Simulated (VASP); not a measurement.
# Bands of AlPt along high-symmetry lines, by element

AlPt, cubic, space group P2₁3 (No. 198), a = 4.868 Å. A PBEsol calculation by VASP (6 × 6 × 6 k-points). The size of the dots shows how much of each state lies on each element, as shares of the weight projected on atoms.

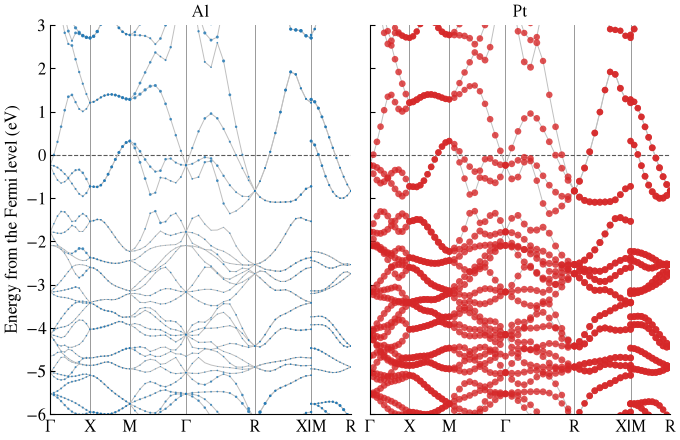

Within 0.3 eV of the Fermi level the states on these lines have 88 % of their weight on Pt and 12 % on Al. No spin–orbit coupling is included, which for Pt changes the bands noticeably.

The run (VASP, SCF and bands, PBEsol, AlPt, 8 atoms, k-mesh 6×6×6, cutoff 400 eV) took 45 s on 4 MPI ranks of AMD EPYC 7R43 (Zen 3), shared host.
